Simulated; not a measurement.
## MgCd$_{2}$P$_{2}$: geometry relaxation

The run: geometry relaxation of MgCd$_{2}$P$_{2}$ (5 atoms in the cell). Method and program: DFT r2SCAN, scalar-relativistic, plane waves, PAW, no spin polarisation.

The structure was made by swapping elements on the sites of another compound; it need not be a known phase. It belongs to a series of runs on one base structure; here: As -> P, Ca -> Mg on all its sites, cell and atoms relaxed. Figures and captions count atoms from 1; the log counts them from 0 in places.

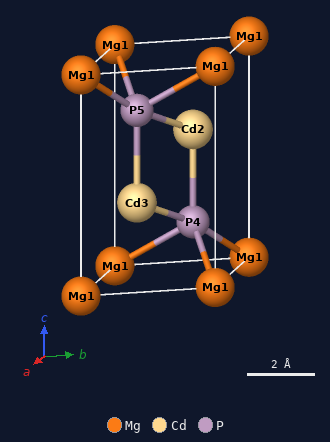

*The input geometry (ball-and-stick view of the cell of the calculation, seen slightly off an axis; atoms are numbered from 1 in the order of the input). An atom can appear more than once, as a periodic image.*

**Input file**
```yaml
crystal:
  lattice:
    - [4.1811884858, 0.0, 0.0]
    - [-2.0905942429, 3.6210154467, 0.0]
    - [0.0, 0.0, 6.7975207418]
  atoms:
    - { symbol: Mg, position: [0.0, 0.0, 0.0] }
    - { symbol: Cd, position: [0.3333333333, 0.6666666667, 0.6364155541] }
    - { symbol: Cd, position: [0.6666666667, 0.3333333333, 0.3635844459] }
    - { symbol: P, position: [0.3333333333, 0.6666666667, 0.2187547597] }
    - { symbol: P, position: [0.6666666667, 0.3333333333, 0.7812452403] }
basis:
  ecutwfc: 500
kpoints:
  mp_grid: { grid: [6, 6, 4] }
hamiltonian:
  xc: r2scan
scf:
  occupations: { method: gaussian, width: 0.02 }
output:
  forces: true
  stress: true
  eigenvalues: true
  write_density: true
  write_potential: true
  elf: true
  volumetric_format: npy
relax:
  adjacent_minimum: "off"
  f_tol: 0.01
  max_steps: 60
  cell: { stress_tol: 0.1 }
```

Run as:
```bash
dft run input.yaml --threads 1 --pin off --max-ram 2560MiB --backend cpu --events-out ev --progress --plain --runs-dir out
```

**Output**
```
Engine: dft, x86_64-unknown-linux-gnu
Pseudopotentials: kind: paw
Pseudopotential: Mg, paw, valence charge 10, recommended cutoff 500 eV (meta_gga), Mg.paw
Pseudopotential: Cd, paw, valence charge 20, recommended cutoff 500 eV (meta_gga), Cd.paw
Pseudopotential: P, paw, valence charge 5, recommended cutoff 500 eV (meta_gga), P.paw
Functional definition: r2SCAN
  parameter k0 = 0.174
  parameter k1 = 0.065
  parameter a1 = 4.9479
  exchange = r2scan_x(k0 = k0, k1 = k1, a1 = a1)
  correlation = r2scan_c
Crystal: 5 atoms, lattice volume = 102.915 Å³
Basis set: ecut = 500 eV, 2635 PW (Γ), exchange–correlation on 128×128×200 points (64 copies of the dense FFT grid, shifted against one another)
Bands: 36, of which v1, the nominal top of the filled ones, is band 30 counted from 1 (29 counted from 0)
Symmetry: 12 space group operations
Space group: P-3m1 (ITA 164), of the structure as read, at distance tolerance 4.7e-5 Å
k-points: 24 of 144
Non-local potential: Mg, projectors of the file, l = 0: 3, l = 1: 2, l = 2: 1
Non-local potential: Cd, projectors of the file, l = 0: 3, l = 1: 2, l = 2: 2, l = 3: 1
Non-local potential: P, projectors of the file, l = 0: 2, l = 1: 2, l = 2: 2
PAW form: soft (Blöchl's): semilocal exchange-correlation on the pseudo side does not see the compensation charge
PAW frozen core: Mg, regenerated for the run's functional (the file was generated under x = pbe(κ = 0.804, μ = 0.2195149727645171), c = pbe(β = 0.06672455060314922))
PAW frozen core: Cd, regenerated for the run's functional (the file was generated under x = pbe(κ = 0.804, μ = 0.2195149727645171), c = pbe(β = 0.06672455060314922))
PAW frozen core: P, regenerated for the run's functional (the file was generated under x = pbe(κ = 0.804, μ = 0.2195149727645171), c = pbe(β = 0.06672455060314922))
PAW one-centre angular grid: Mg, 302 points (default); XC on 224 Gauss nodes
PAW one-centre angular grid: Cd, 590 points (default); XC on 160 Gauss nodes
PAW one-centre angular grid: P, 302 points (default); XC on 160 Gauss nodes
Initial density: superposition of atomic densities (neutral atoms: chi_scale 0, normalization atom), corrected by the library's trained network
Initial wavefunctions: pseudopotential atomic-orbital guess
Functional: x = r2scan, c = r2scan; τ floored in thin density (d = 2e-4 eV/Å³)
SCF iter   1: F=—  HF=-19982.608724 eV  |F-HF|=—  |Δ(HF+E_count)|=         —  Δρ=6.48e-3  dr2=2.55e-2  dr2_τ=2.81e-2  ethr=1.77e-3  ⟨swp⟩=7.8  Hψ=3711  notcnv=0
preconditioner: auto → Resta (q_TF=auto, 2.494 Å⁻¹)  ε∞=4.9  [insulator: Δε(μ)=0.950 eV  Ē_g=11.071 eV  σ=0.020 eV  W_gap=1.00  n_scr=22 (ndim 8)  ℏωp=22.0 eV  f_vac=0.019  D(μ)=0.00/eV (n_scr^D=0)  ε∞_Penn≈4.9]
SCF iter   2: F=—  HF=-19982.659618 eV  |F-HF|=—  |Δ(HF+E_count)|=   5.09e-2  Δρ=3.64e-3  dr2=1.01e-2  dr2_τ=7.79e-4  ethr=4.25e-5  ⟨swp⟩=3.0  Hψ=1935  notcnv=0  defer=35
SCF iter   3: F=—  HF=-19982.661115 eV  |F-HF|=—  |Δ(HF+E_count)|=   1.50e-3  Δρ=9.12e-4  dr2=8.67e-4  dr2_τ=3.05e-5  ethr=1.69e-5  ⟨swp⟩=2.0  Hψ=1101  notcnv=0  defer=35
SCF iter   4: F=—  HF=-19982.661259 eV  |F-HF|=—  |Δ(HF+E_count)|=   1.44e-4  Δρ=2.00e-4  dr2=4.45e-5  dr2_τ=1.13e-6  ethr=1.44e-6  ⟨swp⟩=2.0  Hψ=1283  notcnv=0  defer=35
SCF iter   5: F=—  HF=-19982.661267 eV  |F-HF|=—  |Δ(HF+E_count)|=   8.08e-6  Δρ=9.69e-5  dr2=7.25e-6  dr2_τ=3.92e-7  ethr=7.41e-8  ⟨swp⟩=2.0  Hψ=1501  notcnv=0  defer=35
SCF iter   6: F=—  HF=-19982.661265 eV  |F-HF|=—  |Δ(HF+E_count)|=   1.40e-6  Δρ=1.73e-5  dr2=3.80e-7  dr2_τ=1.22e-8  ethr=1.21e-8  ⟨swp⟩=2.0  Hψ=1478  notcnv=0  defer=35
SCF iter   7: F=-19982.661266 eV  HF=-19982.661266 eV  |F-HF|=1.73e-8  |Δ(HF+E_count)|=   2.68e-7  Δρ=4.75e-6  dr2=2.35e-8  dr2_τ=1.33e-9  ethr=1.67e-10  ⟨swp⟩=15.4  Hψ=6112  notcnv=0
SCF 1 converged in 7 iterations: F = -19982.661266 eV  dr2 = 2.35e-8
  greatest PAW one-centre occupation: 1.001 electrons in one spin orbital (limit 2), on the Cd atom at site 2 (counted from 0), in its partial waves of l = 1
relax step   1: F+E_penalty+E_count = -19982.66126567 eV  Δ(F+E_penalty+E_count) = +0.000e0 eV  max|allowed force component| = 8.577e-3 eV/Å  Δτ_max = 0.0000 Å  P = +0.027 GPa  Ω = 102.915 Å³  (7 SCF iters, dr2 threshold 1.00e-7 eV, accepted)
Initial density: handed on by an earlier stage of this run
Initial wavefunctions: pseudopotential atomic-orbital guess (no wavefunctions were taken with the density)
iter 1 solved again at ethr=5.06e-8 eV; its pass at ethr=3.10e-3 eV (dr2=3.04e-5 eV) is discarded
SCF iter   1: F=—  HF=-19982.661268 eV  |F-HF|=—  |Δ(HF+E_count)|=         —  Δρ=4.66e-6  dr2=2.19e-8  dr2_τ=1.42e-9  ethr=5.06e-8  ⟨swp⟩=4.0  Hψ=6114  notcnv=0
preconditioner: auto → Resta (q_TF=auto, 2.494 Å⁻¹)  ε∞=5.0  [insulator: Δε(μ)=0.996 eV  Ē_g=11.018 eV  σ=0.020 eV  W_gap=1.00  n_scr=22 (ndim 8)  ℏωp=22.0 eV  f_vac=0.019  D(μ)=0.00/eV (n_scr^D=0)  ε∞_Penn≈5.0]
SCF iter   2: F=—  HF=-19982.661266 eV  |F-HF|=—  |Δ(HF+E_count)|=   1.99e-6  Δρ=3.09e-6  dr2=1.04e-8  dr2_τ=1.36e-10  ethr=3.65e-11  ⟨swp⟩=3.0  Hψ=1687  notcnv=0
SCF iter   3: F=—  HF=-19982.661266 eV  |F-HF|=—  |Δ(HF+E_count)|=   8.74e-9  Δρ=6.41e-7  dr2=4.65e-10  dr2_τ=8.91e-11  ethr=1.74e-11  ⟨swp⟩=2.0  Hψ=1296  notcnv=0
SCF iter   4: F=-19982.661266 eV  HF=-19982.661266 eV  |F-HF|=3.27e-11  |Δ(HF+E_count)|=  2.80e-10  Δρ=1.95e-7  dr2=4.50e-11  dr2_τ=2.49e-12  ethr=1.00e-12  ⟨swp⟩=8.3  Hψ=4441  notcnv=0
SCF 2 converged in 4 iterations: F = -19982.661266 eV  dr2 = 4.50e-11
relax step   2: F+E_penalty+E_count = -19982.66126567 eV  Δ(F+E_penalty+E_count) = -4.980e-9 eV  max|allowed force component| = 8.625e-3 eV/Å  Δτ_max = 0.0000 Å  P = +0.027 GPa  Ω = 102.915 Å³  stress off target by 5.97e-2 GPa  SCF on the basis re-selected at this cell (its energy is not comparable with the rows above)  (4 SCF iters)
```

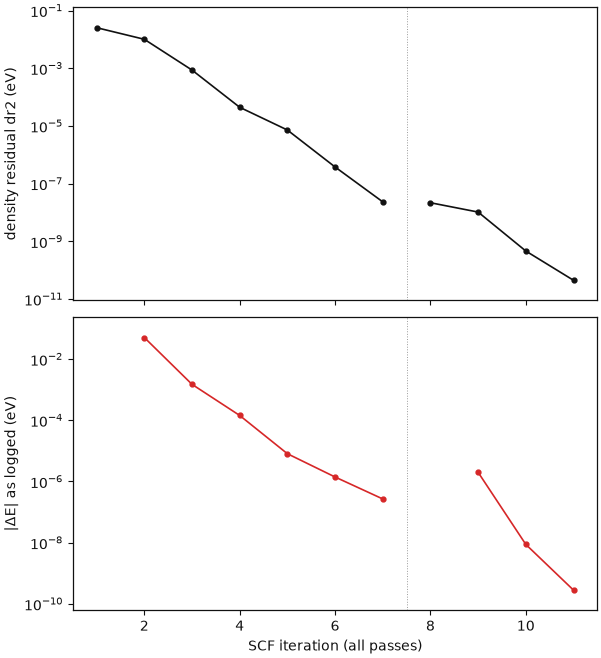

*Convergence of the self-consistent field: density residual dr2 and size of the energy change against the SCF iteration. The dotted lines part the SCF passes of the relaxation: geometry steps, rejected trials and re-solves on a re-selected basis.*

The passes take 7 and 4 iterations.

```
basis re-selected at this cell: Δ(F+E_penalty+E_count) = -4.980e-9 eV, ΔP = +0.000 GPa vs the last step (what re-selecting the basis moved, of the pressure what is left beyond the Pulay correction that the steps carried, after the strain that the cell walked since its last selection, with what the two solves' SCF thresholds leave and, on support functions, any second-order correction that the steps lacked; it is no measure of the basis error at this ecutwfc). This SCF's stress stands 5.97e-2 GPa from its target on what of the cell is left free (relax.cell.stress_tol is 1.00e-1 GPa) and its largest allowed force component is 8.63e-3 eV/Å (relax.f_tol is 1.00e-2 eV/Å): within both
SCF converged after 4 iterations
Free energy (F): -19982.661266 eV
Harris-Foulkes:  -19982.661266 eV  (|F-HF|=3.27e-11)
Internal energy: -19982.661266 eV  (E = F + TS)
E sigma→0 (E₀):  -19982.661266 eV
Fermi energy:    10.101502 eV
--- Per-component energies (eV) ---
  E_band       = -1312.817724
  E_kinetic    = 1226.179482
  E_local      = -9319.414047  (includes V_loc(G=0)·N_el)
  E_nonlocal   = 230.146776
  E_hartree    = 4175.209023
  E_xc         = -481.874929
  E_vxc        = -662.950299  (∫ρ·V_xc dr)
  E_paw        = -9659.179640  (= ΣΔE_a)
  E_vpaw       = -1180.215683  (= ΣTr[D̂ρ^β])
  E_aug_tail   = 0.000011  (compensation charges beyond the density's cutoff)
  E_vtau       = 43.017914  (kinetic-family band-sum trace: ∫τ·v_τ [+ j·A + Jᵃ·Aᵃ] dr)
  E_ewald      = -6152.390508
  E_core_change = -1.337434  (= ΣΔE_core)
  E_smearing   = -0.000000  (= −TS)
  E_closure    = -0.000000  (closes the sum)
  Σ components = -19982.661266   (vs F -19982.661266, Δ=0.00e0)
--- Forces (eV/Å), atoms counted from 1 ---
  atom   1  Mg     0.00000000     0.00000000     0.00000000
  atom   2  Cd     0.00000000    -0.00000000    -0.00369327
  atom   3  Cd     0.00000000     0.00000000     0.00369327
  atom   4  P      0.00000000    -0.00000000     0.00862511
  atom   5  P      0.00000000     0.00000000    -0.00862511
  max |Σ_I F_I| component: 1.85e-17 eV/Å
--- Stress (GPa, compression-positive) ---
        0.059724       0.000000      -0.000000
        0.000000       0.059724      -0.000000
       -0.000000       0.000000      -0.038242
  P = ⅓ Tr σ = 0.0271 GPa (0.271 kbar)
--- Band table (eV; the first three rows and the last of 24) ---
  k-point 0: bands = ["-95.8694", "-95.8671", "-69.8182", "-56.0281", "-56.0235", "-56.0235", "-56.0148", "-56.0124", "-56.0124", "-34.9286", "-34.9069", "-34.9069", "-2.2607", "-1.4015", "0.2353", "0.2353", "0.2674", "0.2674", "0.6959", "0.6959", "0.8878", "0.9904", "1.0886", "1.0886", "3.9704", "8.7738", "8.7738", "9.5994", "9.5994", "9.6041", "10.6365", "11.4269", "14.0033", "14.1675", "14.1675", "14.6555"]
  k-point 1: bands = ["-95.8694", "-95.8671", "-69.8182", "-56.0281", "-56.0235", "-56.0235", "-56.0148", "-56.0124", "-56.0124", "-34.9286", "-34.9069", "-34.9069", "-2.1391", "-1.4919", "0.2314", "0.2314", "0.2664", "0.2664", "0.6364", "0.7011", "0.7011", "0.9525", "1.0882", "1.0882", "4.6602", "8.3887", "8.8945", "8.8945", "9.4831", "9.4831", "11.3366", "11.7850", "13.6556", "13.6973", "13.6973", "14.9012"]
  k-point 2: bands = ["-95.8694", "-95.8670", "-69.8182", "-56.0281", "-56.0235", "-56.0235", "-56.0147", "-56.0124", "-56.0124", "-34.9286", "-34.9069", "-34.9069", "-1.9298", "-1.6730", "0.2277", "0.2277", "0.2653", "0.2653", "0.4106", "0.7063", "0.7063", "0.9456", "1.0879", "1.0879", "5.6247", "7.2434", "9.1889", "9.1889", "9.1916", "9.1916", "11.7255", "11.8633", "13.4462", "13.4462", "13.6891", "14.8801"]
  k-point 23: bands = ["-95.8682", "-95.8682", "-69.8182", "-56.0278", "-56.0278", "-56.0253", "-56.0118", "-56.0118", "-56.0111", "-34.9284", "-34.9074", "-34.9074", "-1.2946", "-1.2946", "0.3030", "0.4943", "0.5275", "0.5275", "0.6355", "0.7862", "0.7862", "0.9378", "1.6655", "1.6655", "4.6218", "4.6218", "5.8708", "5.9813", "8.4499", "8.4499", "11.9083", "11.9083", "13.5937", "13.7019", "15.7026", "15.7026"]
--- Relaxed structure (1 steps of the walk, 1 accepted, 1 SCFs on fresh bases) ---
  F+E_penalty+E_count = -19982.66126567 eV   max|allowed force component| = 8.625e-3 eV/Å   (the final SCF, on the basis selected at the relaxed cell)
  cell:  # Å, volume = 102.9155 Å³
    - [4.181188485792037, 0.0, 0.0]
    - [-2.0905942428960187, 3.6210154467068953, 0.0]
    - [0.0, 0.0, 6.7975207418]
  atoms:
    - { symbol: Mg, position: [0.0, 0.0, 0.0] }
    - { symbol: Cd, position: [0.3333333333333333, 0.6666666666666666, 0.6364155540999998] }
    - { symbol: Cd, position: [0.6666666666666666, 0.3333333333333333, 0.36358444589999994] }
    - { symbol: P, position: [0.3333333333333333, 0.6666666666666666, 0.21875475969999997] }
    - { symbol: P, position: [0.6666666666666666, 0.3333333333333333, 0.7812452403] }
```

**Trajectory as extended XYZ (Å, eV, eV/Å), 2 frames, from step=1 to step=2**
```
5
Lattice="4.1812 0.0000 0.0000 -2.0906 3.6210 0.0000 0.0000 0.0000 6.7975" Properties=species:S:1:pos:R:3:forces:R:3 step=1 energy=-19982.66127 pressure_GPa=0.03
Mg    0.0000    0.0000    0.0000    0.0000   0.0000   0.0000
Cd    0.0000    2.4140    4.3260    0.0000   0.0000  -0.0037
Cd    2.0906    1.2070    2.4715    0.0000   0.0000   0.0037
P     0.0000    2.4140    1.4870    0.0000   0.0000   0.0086
P     2.0906    1.2070    5.3105    0.0000   0.0000  -0.0086
5
Lattice="4.1812 0.0000 0.0000 -2.0906 3.6210 0.0000 0.0000 0.0000 6.7975" Properties=species:S:1:pos:R:3:forces:R:3 step=2 energy=-19982.66127 pressure_GPa=0.03
Mg    0.0000    0.0000    0.0000    0.0000   0.0000   0.0000
Cd    0.0000    2.4140    4.3260    0.0000   0.0000  -0.0037
Cd    2.0906    1.2070    2.4715    0.0000   0.0000   0.0037
P     0.0000    2.4140    1.4870    0.0000   0.0000   0.0086
P     2.0906    1.2070    5.3105    0.0000   0.0000  -0.0086
```

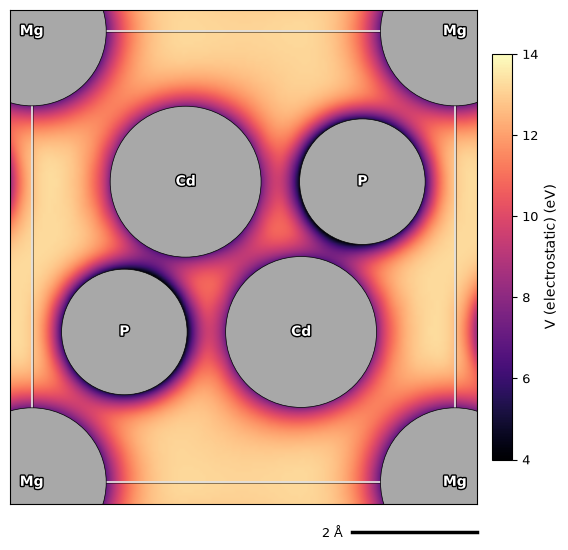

*Electrostatic potential (local pseudopotential plus Hartree) felt by an electron on the (110) plane of the conventional cell. Grey discs, where drawn, cover atomic cores.*

The section cuts through Mg, Cd and P sites. Outside the cores the potential energy rises away from the atoms and is highest about 1.8 Å from the nearest atoms; outside the discs it spans about 9 eV, and its zero is arbitrary. The fields are those of the smooth PAW valence density.

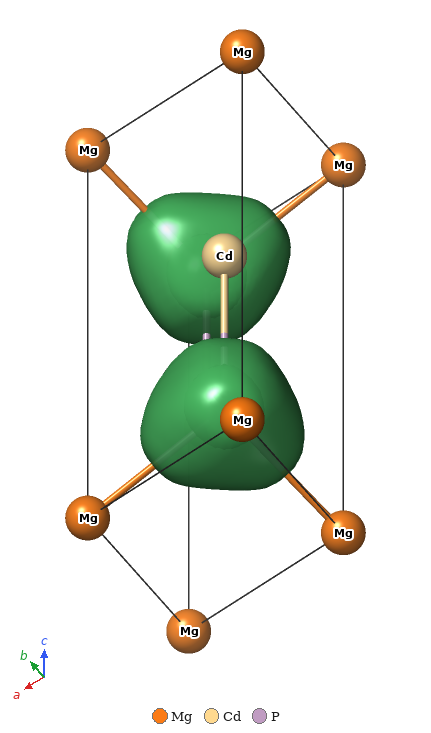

*Isosurface of the ELF at 0.7 (green), seen at an oblique angle. Core shells and regions of very low density are left out. Sticks mark near contacts. The outline is the cell set on symmetry axes.*

Profiles from the grid: Cd–P (2.61 Å): the ELF is about 0.35 at the midpoint. Mg–P (2.84 Å): the ELF is about 0.75 at the midpoint.

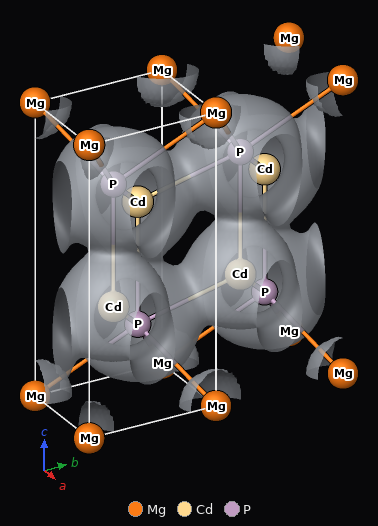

*Isosurface of the valence electron density at 0.2 e/Å³ (grey), seen slightly off an axis. Sticks mark near contacts. The outline is the cell set on symmetry axes.*

At this value the density is joined into sheets; it holds about 90 % of the electrons treated as valence (semicore included). It is pinched off along the Mg–P (2.84 Å) contacts. On the grid the lowest density along these lines, outside the cores, is 0.37 e/Å³ (Cd–P, 2.61 Å), 0.12 e/Å³ (Mg–P, 2.84 Å) and 0.25 e/Å³ (Cd–P, 2.84 Å).

**Results in brief**

| quantity | value |
| --- | --- |
| outcome | converged |
| space group (tolerance 0.01 Å) | P-3m1 (164) |
| electrons treated | 60 |
| free energy | −19982.6613 eV |
| Fermi energy | 10.102 eV |
| gap on the k-point mesh | 1.00 eV |
| pressure | 0.03 GPa |
| final volume | 102.92 Å³ |
| largest force (length of the vector) at the end | 0.009 eV/Å |
| final cell | a = 4.181 Å, b = 4.181 Å, c = 6.798 Å, α = 90.00°, β = 90.00°, γ = 120.00° |
| hardware | 1 thread of AMD EPYC (Zen 5), 16 GiB of memory available, shared host |
| wall time | 9.8 s |
| peak memory | 0.67 GiB |
